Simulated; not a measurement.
# Al₂Ru: a line through a two-coordinate scan, part 2 of 2

One line of a two-coordinate grid on Al2Ru (Fddd, No. 70; 6 atoms in the cell): stretch along a over the lengths across it is varied, at volume per atom = 14.491 Å³.

DFT PBE, scalar-relativistic, plane waves, PAW.

### Step 9. The run at (14.491 Å³, 1.024)

Input file input.yaml:

```yaml
crystal:
  lattice:
    - [0.0, 4.0358484222, 4.4282137174]
    - [2.4325187222, 0.0, 4.4282137174]
    - [2.4325187222, 4.0358484222, 0.0]
  atoms:
    - { symbol: Al, position: [0.0790113813, 0.4209886187, 0.0790113813] }
    - { symbol: Al, position: [0.4209886187, 0.0790113813, 0.4209886187] }
    - { symbol: Al, position: [0.1709886187, 0.8290113813, 0.1709886187] }
    - { symbol: Al, position: [0.8290113813, 0.1709886187, 0.8290113813] }
    - { symbol: Ru, position: [0.75, 0.75, 0.75] }
    - { symbol: Ru, position: [0.5, 0.5, 0.5] }
basis:
  ecutwfc: 420
kpoints:
  mp_grid: { grid: [10, 10, 10] }
hamiltonian:
  xc: pbe
  pseudopotentials: { kind: paw, paw: { folder: soft_1 } }
scf:
  occupations: { method: gaussian, width: 0.03 }
output:
  forces: true
  stress: true
  eigenvalues: true
```

On the command line:

```console
dft run input.yaml --threads 4 --pin off --max-ram 8192MiB --backend cpu --events-out ev --progress --plain --runs-dir out
```

Standard output, shortened:

```text
Warning: RAYON_NUM_THREADS=4 ignored (pool sized by the plan → 4); use --threads N
[...]
Pseudopotentials: kind: paw
Pseudopotential: Al, paw, valence charge 3, recommended cutoff 420 eV (normal), <dir>
Pseudopotential: Ru, paw, valence charge 16, recommended cutoff 420 eV (normal), <dir>
Functional definition: PBE
[...]
Crystal: 6 atoms, lattice volume = 86.946 Å³
Basis set: ecut = 420 eV, 1683 PW (Γ), exchange–correlation on 90×72×64 points (8 copies of the dense FFT grid, shifted against one another)
Bands: 28, of which v1, the nominal top of the filled ones, is band 22 counted from 1 (21 counted from 0)
Symmetry: 8 space group operations
Space group: Fddd (ITA 70), of the structure as read, at distance tolerance 4.4e-5 Å
k-points: 171 of 1000
[...]
SCF iter   1: F=—  HF=-13914.525234 eV  |F-HF|=—  |Δ(HF+E_count)|=         —  Δρ=1.16e-1  dr2=1.69e1  ethr=3.10e-3  ⟨swp⟩=6.9  Hψ=22196  notcnv=0
[...]
SCF iter   7: F=-13911.572794 eV  HF=-13911.572794 eV  |F-HF|=2.23e-9  |Δ(HF+E_count)|=   2.21e-8  Δρ=2.02e-6  dr2=3.42e-9  ethr=2.27e-10  ⟨swp⟩=6.9  Hψ=16702  notcnv=0
[...]
SCF converged after 7 iterations
Free energy (F): -13911.572794 eV
[...]
E sigma→0 (E₀):  -13911.572794 eV
Fermi energy:    13.203244 eV
[...]
--- Forces (eV/Å), atoms counted from 1 ---
  atom   1  Al     0.00000000    -0.13482193     0.00000000
  atom   2  Al     0.00000000     0.13482193     0.00000000
  atom   3  Al     0.00000000     0.13482193     0.00000000
  atom   4  Al     0.00000000    -0.13482193     0.00000000
  atom   5  Ru     0.00000000     0.00000000     0.00000000
  atom   6  Ru    -0.00000000     0.00000000     0.00000000
[...]
--- Stress (GPa, compression-positive) ---
       -8.946242       0.000000       0.000000
        0.000000      -2.522710       0.000000
        0.000000       0.000000      -3.472578
  P = ⅓ Tr σ = -4.9805 GPa (-49.805 kbar)
--- Band table (eV; the first three rows and the last of 171) ---
[... band rows left out ...]
[...]
```

Run time: 5.5 s. Hardware: 4 threads of Intel Xeon Platinum 8259CL at 2.50GHz (Skylake/Cascade Lake), shared host; peak memory 0.66 GiB.

That is 12 meV/atom from the zero.

### Step 10. Point (14.491 Å³, 1.075)

Edit input.yaml of step 9 so:

```diff
@@ -2,5 +2,5 @@
   lattice:
-    - [0.0, 4.0358484222, 4.4282137174]
-    - [2.4325187222, 0.0, 4.4282137174]
-    - [2.4325187222, 4.0358484222, 0.0]
+    - [0.0, 3.9715059288, 4.357615845]
+    - [2.5119758195, 0.0, 4.357615845]
+    - [2.5119758195, 3.9715059288, 0.0]
   atoms:
```

On the command line:

```console
dft run input.yaml --threads 4 --pin off --max-ram 8192MiB --backend cpu --events-out ev --progress --plain --runs-dir out
```

Standard output, shortened:

```text
[...]
SCF converged after 7 iterations
Free energy (F): -13911.370986 eV
[...]
E sigma→0 (E₀):  -13911.370986 eV
Fermi energy:    13.132870 eV
[...]
--- Forces (eV/Å), atoms counted from 1 ---
  atom   1  Al     0.00000000    -0.33068890     0.00000000
  atom   2  Al    -0.00000000     0.33068890    -0.00000000
  atom   3  Al     0.00000000     0.33068890    -0.00000000
  atom   4  Al     0.00000000    -0.33068890     0.00000000
  atom   5  Ru     0.00000000     0.00000000    -0.00000000
  atom   6  Ru    -0.00000000    -0.00000000     0.00000000
[...]
--- Stress (GPa, compression-positive) ---
      -15.812617      -0.000000       0.000000
       -0.000000       2.060920       0.000000
        0.000000       0.000000       0.398101
  P = ⅓ Tr σ = -4.4512 GPa (-44.512 kbar)
--- Band table (eV; the first three rows and the last of 171) ---
  k-point 0: bands = ["-59.2578", "-59.2462", "-29.3613", "-29.2885", "-29.2835", "-29.2649", "-29.2508", "-29.2271", "2.5312", "7.4984", "8.8356", "8.8932", "9.3229", "9.5537", "9.7776", "10.0636", "10.3377", "10.6879", "11.0642", "12.1090", "12.4132", "12.9552", "14.5922", "15.2943", [...]
[...]
```

It took 6.2 s on 4 threads of Intel Xeon Platinum 8259CL at 2.50GHz (Skylake/Cascade Lake), shared host; peak memory 0.63 GiB.

That is 45 meV/atom from the zero.

### Step 11. The run at (14.491 Å³, 1.101)

Edit input.yaml of step 10 so:

```diff
@@ -2,5 +2,5 @@
   lattice:
-    - [0.0, 3.9715059288, 4.357615845]
-    - [2.5119758195, 0.0, 4.357615845]
-    - [2.5119758195, 3.9715059288, 0.0]
+    - [0.0, 3.9396365402, 4.3226481137]
+    - [2.5527810727, 0.0, 4.3226481137]
+    - [2.5527810727, 3.9396365402, 0.0]
   atoms:
```

On the command line:

```console
dft run input.yaml --threads 4 --pin off --max-ram 8192MiB --backend cpu --events-out ev --progress --plain --runs-dir out
```

Standard output, shortened:

```text
Warning: RAYON_NUM_THREADS=4 ignored (pool sized by the plan → 4); use --threads N
[...]
[... 4 set-up lines as earlier in the session ...]
[...]
Crystal: 6 atoms, lattice volume = 86.946 Å³
Basis set: ecut = 420 eV, 1719 PW (Γ), exchange–correlation on 80×72×64 points (8 copies of the dense FFT grid, shifted against one another)
Bands: 28, of which v1, the nominal top of the filled ones, is band 22 counted from 1 (21 counted from 0)
[... 2 set-up lines as earlier in the session ...]
k-points: 171 of 1000
[...]
SCF iter   1: F=—  HF=-13914.026145 eV  |F-HF|=—  |Δ(HF+E_count)|=         —  Δρ=1.14e-1  dr2=1.62e1  ethr=3.10e-3  ⟨swp⟩=7.0  Hψ=22227  notcnv=0
[...]
SCF iter   7: F=-13911.199143 eV  HF=-13911.199143 eV  |F-HF|=2.11e-9  |Δ(HF+E_count)|=   8.05e-8  Δρ=2.11e-6  dr2=3.31e-9  ethr=2.27e-10  ⟨swp⟩=6.0  Hψ=18419  notcnv=0
[...]
SCF converged after 7 iterations
Free energy (F): -13911.199143 eV
[...]
E sigma→0 (E₀):  -13911.199143 eV
Fermi energy:    13.102712 eV
[...]
--- Forces (eV/Å), atoms counted from 1 ---
  atom   1  Al     0.00000000    -0.42481426     0.00000000
  atom   2  Al    -0.00000000     0.42481426     0.00000000
  atom   3  Al    -0.00000000     0.42481426     0.00000000
  atom   4  Al     0.00000000    -0.42481426     0.00000000
  atom   5  Ru     0.00000000     0.00000000     0.00000000
  atom   6  Ru    -0.00000000    -0.00000000     0.00000000
[...]
--- Stress (GPa, compression-positive) ---
      -18.758196      -0.000000       0.000000
       -0.000000       4.576384       0.000000
        0.000000       0.000000       2.327844
  P = ⅓ Tr σ = -3.9513 GPa (-39.513 kbar)
--- Band table (eV; the first three rows and the last of 171) ---
[... band rows left out ...]
[...]
```

It took 5.8 s on 4 threads of Intel Xeon Platinum 8259CL at 2.50GHz (Skylake/Cascade Lake), shared host; peak memory 0.66 GiB.

That is 74 meV/atom from the zero.

### Step 12. Grid point (14.491 Å³, 1.128)

Edit input.yaml of step 11 so:

```diff
@@ -2,5 +2,5 @@
   lattice:
-    - [0.0, 3.9396365402, 4.3226481137]
-    - [2.5527810727, 0.0, 4.3226481137]
-    - [2.5527810727, 3.9396365402, 0.0]
+    - [0.0, 3.9080730366, 4.2880160053]
+    - [2.5941825993, 0.0, 4.2880160053]
+    - [2.5941825993, 3.9080730366, 0.0]
   atoms:
```

On the command line:

```console
dft run input.yaml --threads 4 --pin off --max-ram 8192MiB --backend cpu --events-out ev --progress --plain --runs-dir out
```

Standard output, shortened:

```text
[...]
SCF converged after 8 iterations
Free energy (F): -13910.983939 eV
[...]
E sigma→0 (E₀):  -13910.983939 eV
Fermi energy:    13.131411 eV
[...]
--- Forces (eV/Å), atoms counted from 1 ---
  atom   1  Al     0.00000000    -0.51463534     0.00000000
  atom   2  Al    -0.00000000     0.51463534     0.00000000
  atom   3  Al    -0.00000000     0.51463534     0.00000000
  atom   4  Al     0.00000000    -0.51463534     0.00000000
  atom   5  Ru     0.00000000     0.00000000     0.00000000
  atom   6  Ru    -0.00000000    -0.00000000     0.00000000
[...]
--- Stress (GPa, compression-positive) ---
      -21.320907      -0.000000       0.000000
       -0.000000       7.191151       0.000000
        0.000000       0.000000       4.220261
  P = ⅓ Tr σ = -3.3032 GPa (-33.032 kbar)
--- Band table (eV; the first three rows and the last of 171) ---
  k-point 0: bands = ["-59.2139", "-59.2008", "-29.3140", "-29.2506", "-29.2377", "-29.2303", "-29.2196", "-29.1847", "2.5209", "7.6479", "8.8327", "8.9381", "9.3265", "9.4576", "9.6887", "10.0403", "10.4708", "10.8696", "10.8882", "12.1474", "12.6997", "12.8574", "14.1349", "15.3802", [...]
[...]
```

It took 6.7 s on 4 threads of Intel Xeon Platinum 8259CL at 2.50GHz (Skylake/Cascade Lake), shared host; peak memory 0.66 GiB.

Energy on the map's scale: 110 meV/atom.

### Step 13. What came out

The summary covers parts 1 to 2.

| stretch along a over the lengths across it, relative to the relaxed cell | step | energy (meV/atom) | slope (meV/atom per unit) | pressure (GPa) | band gap on the k-mesh (eV) | largest force on an atom (eV/Å) |
| --- | --- | --- | --- | --- | --- | --- |
| 0.886 | 3 | 112 | −1916 | −2.67 | 0.00 | 0.44 |
| 0.908 | 5 | 75 | −1531 | −3.45 | 0.00 | 0.35 |
| 0.930 | 6 | 45 | −1133 | −4.09 | 0.00 | 0.26 |
| 0.953 | 7 | 24 | −736 | −4.55 | 0.00 | 0.16 |
| 0.976 | 8 | 11 | −355 | −4.86 | 0.00 | 0.06 |
| 1.000 | – | 7 | 8 | −5.00 | 0.07 | 0.04 |
| 1.024 | 9 | 12 | 350 | −4.98 | 0.19 | 0.14 |
| 1.049 | – | 24 | 667 | −4.79 | 0.29 | 0.23 |
| 1.075 | 10 | 45 | 956 | −4.45 | 0.36 | 0.33 |
| 1.101 | 11 | 74 | 1216 | −3.95 | 0.41 | 0.42 |
| 1.128 | 12 | 110 | 1444 | −3.30 | 0.34 | 0.52 |

Energies count from the relaxed crystal. Rows without a step come from runs not printed here or follow by symmetry. Slopes come from the forces (and the stress, where the cell changes), not from differences of energies.

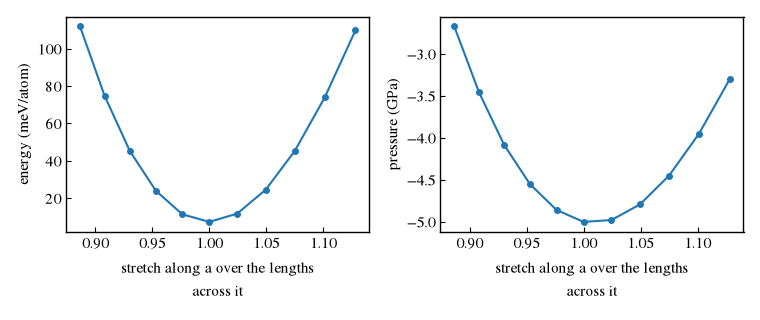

Energy and pressure along the line.

```tsv
run	outcome
step 4, run with ecutwfc 350 eV, accuracy low (against step 3)	+7.4 meV/atom
```

In words: Along the line the energy is lowest at 1.000, 7 meV/atom from the zero. A fit to energies and slopes at the lowest point and its two neighbours puts the minimum at 0.9995, with a curvature of about 15000 meV/atom per (unit)². The highest point computed, at 0.886, lies 105 meV/atom above the lowest. The gap on the mesh reads zero on part of the line; semilocal functionals close small gaps early. This is one cut through a surface in two coordinates; the map's lowest point lies off it. With the other coordinates free, the energies away from the reference would be the same or lower. The gap on the mesh closes on part of the grid.
